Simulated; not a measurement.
# Zone-centre vibrations of CsBH₄

CsBH₄ (space group F4̄3m, No. 216), with a = 7.034 Å. Zone-centre modes computed with LDA by linear response (a plane-wave cutoff of 1034 eV and 6 × 6 × 6 k-points). Each line is drawn with a width of 8 cm⁻¹, chosen for the plot; the lines are those of transverse modes, and the longitudinal ones of polar modes lie higher.

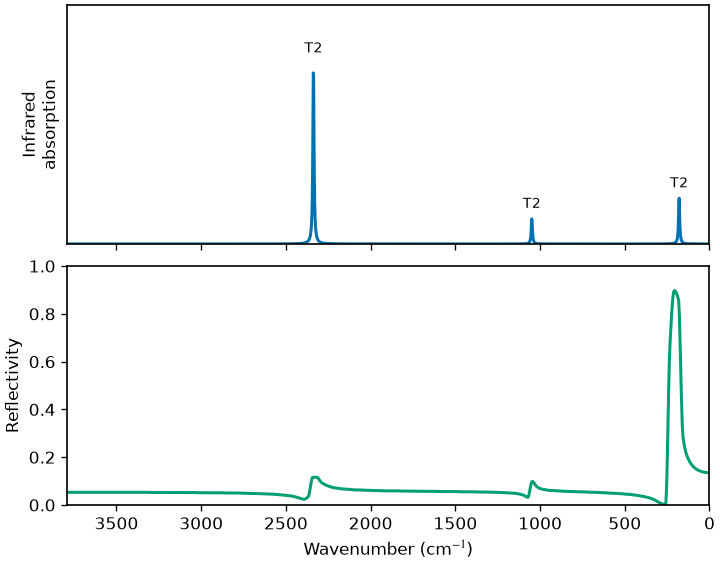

Of the 18 modes at the zone centre three are acoustic. The other 15 lie at six frequencies. In the infrared spectrum the T2 mode at 2337.5 cm⁻¹ stands out. The vibrations raise the dielectric constant from 2.60 (electrons alone) to 4.67. More than 80 % of the light is reflected from about 180 to 220 cm⁻¹: the reststrahlen band. The reflectivity treats each mode as an oscillator whose damping is assumed to be 2 % of its frequency.

The run says nothing on whether this crystal structure is the stable one.

Cost of the run (DFPT phonons, LDA, CsBH4, 6 atoms, k-mesh 6×6×6, cutoff 1034 eV): 40 s of wall time on 4 threads of Arm Neoverse V2, shared host.
